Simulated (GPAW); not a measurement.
P (Cmce), P K edge of atom 1, with 2 P at 2.22 Å and 1 P at 2.24 Å (distorted pyramidal, site symmetry m). Method: GPAW, PBE, excited-electron core hole (neutral cell), 8-atom cell with 5.5 Å between holes, 5×5×5 k points, dipole transitions, Gaussian full width 0.9 eV up to 4 eV, rising linearly to 3.5 eV at 25 eV.

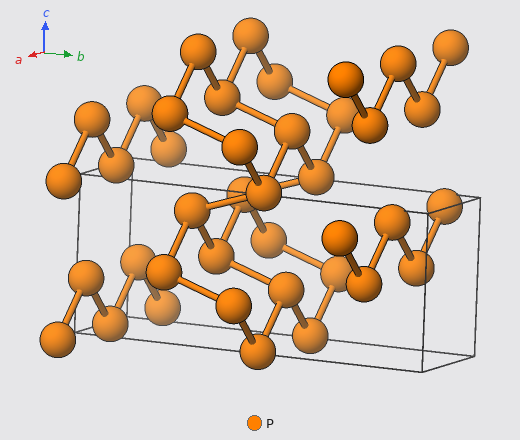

The structure (phosphorus orange). 2×1×2 conventional cells are drawn. Some periodic images of atoms are drawn too.

```
P
1.0
     1.65820   -5.24200    0.00000
     1.65820    5.24200    0.00000
     0.00000    0.00000    4.37930
P
4
Direct
  0.39838 0.60162 0.41932
  0.10162 0.89838 0.91932
  0.60162 0.39838 0.58068
  0.89838 0.10162 0.08068
```

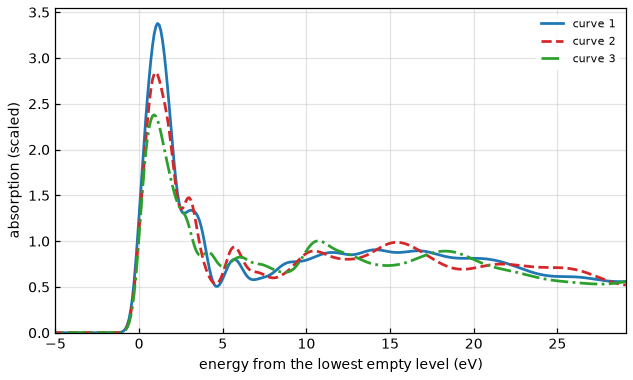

Energy from the lowest empty level; a common scale on which the isotropic spectrum has a mean of 1 over the first 20 eV.

Q: The curves are for the electric vector along different Cartesian axes of the cell as given, averaged over the symmetry-equivalent atoms. Which is which?

Curve 1: along x, main maxima 1.1 eV (3.38), 5.7 eV (0.80) and 14.1 eV (0.91). Curve 2: along z, main maxima 1.0 eV (2.84), 3.0 eV (1.48) and 15.4 eV (0.99). Curve 3: along y, main maxima 0.9 eV (2.38), 10.7 eV (1.00) and 18.3 eV (0.89). A K edge sees empty p states on the absorber. Each direction probes the empty orbitals that point along it. The unit cell's mesh shows no gap over 0.35 eV. That is right for a metallic compound; for a small-gap or correlated insulator it would be the fault of the functional or of the assumed magnetic order, and the hole would be screened too well. The holes are only 5.5 Å apart, so the shape is probably not converged with cell size; no larger cell was run here.

What the underlying runs cost (GPAW, PBE, P, cutoff 430 eV), all on 4 MPI ranks of Intel Xeon Platinum 8488C (Sapphire Rapids), shared host:

| run | atoms | k-mesh | spectrum's k-mesh | empty bands | core hole | wall time |
| --- | --- | --- | --- | --- | --- | --- |
| SCF | 4 | 8×8×6 | – | – | – | 15 s |
| core-level spectrum | 8 | 4×4×4 | 5×5×5 | 94 | XCH | 73 s |

[Banner, clock and machine lines of the logs are left out without a mark of their own.]

[Logs are printed without paths, hosts, clocks, repeated set-up lines and the standing remarks that a program may print on its own settings, such as how far it seeks lower states.]

[Hosts, paths, dates, database ids (printed as entryN), source tags and the programs' standing remarks are cut or masked in the printed files.]

[Lists of maxima count a maximum above −3 eV only where it reaches 4 % of the highest in the window and stands out from its surroundings by 2 % of it (1.5 % where it reaches 55 %); shoulders and weaker maxima are passed over, and of the rest the first, up to two pre-edge ones and the few strongest are named.]
